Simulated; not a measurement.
# Zr₃Si₂: crystal structure

Zr₃Si₂, tetragonal, space group P4/mbm (No. 127), a = 7.096 Å and c = 3.693 Å. This is the relaxed structure, by r²SCAN with rVV10 dispersion.

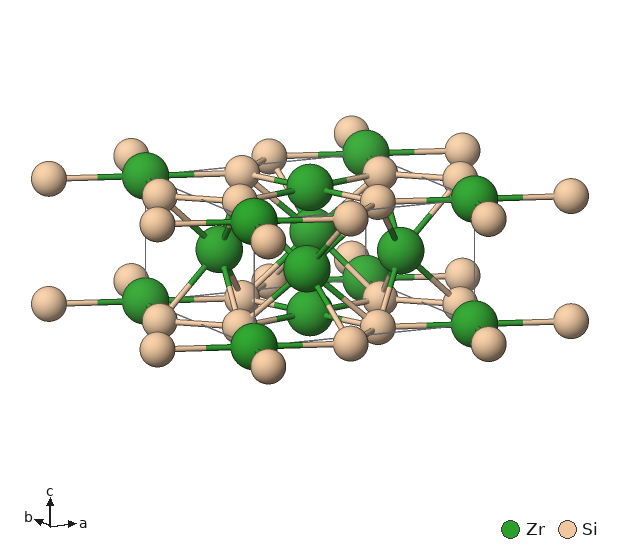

Atoms beyond the cell are drawn where they complete the neighbours of those inside.

Of the 6 Zr atoms in the cell, 4 have six Si neighbours, 2.76–2.82 Å away. The other 2 have four Si neighbours, 2.82 Å away, in a flat square. Each Si is bound to one Si and eight Zr. Taken together, the bonds run through the whole crystal in three dimensions.

With 2 formula units in a cell of 185.9 Å³ the density is 5.89 g/cm³. The structure is taken as given: this run doesn't tell whether it is the form that the compound takes at room conditions.

Cost of the run (cell relaxation, r2SCAN+rVV10, Zr3Si2, 10 atoms, k-mesh 4×4×8, cutoff 500 eV): 33 s of wall time on 8 threads of Arm Neoverse V2, shared host.
